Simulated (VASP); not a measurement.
# TaFe₂ seen along its three axes

TaFe₂, hexagonal, space group P6₃/mmc (No. 194), with a = 4.860 Å and c = 7.908 Å. This is the relaxed structure, by r²SCAN in VASP.

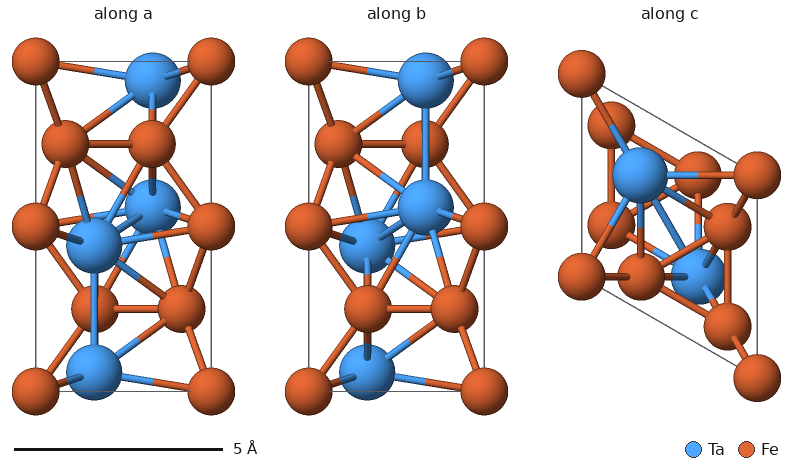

Down c the outline of the cell is a rhombus with angles of 60° and 120°, 4.86 Å on a side. The other two views show the cell's height c = 7.91 Å.

Atoms that lie behind one another merge in such a view: the 22 balls drawn show at 14 places down a, 14 places down b and 12 places down c.

Cost of the run (VASP, cell relaxation, r2SCAN, spin-polarised, TaFe2, 12 atoms, k-mesh 5×5×3, cutoff 520 eV): 21 min of wall time on 8 MPI ranks of Intel Xeon Platinum 8259CL at 2.50GHz (Skylake/Cascade Lake), shared host.
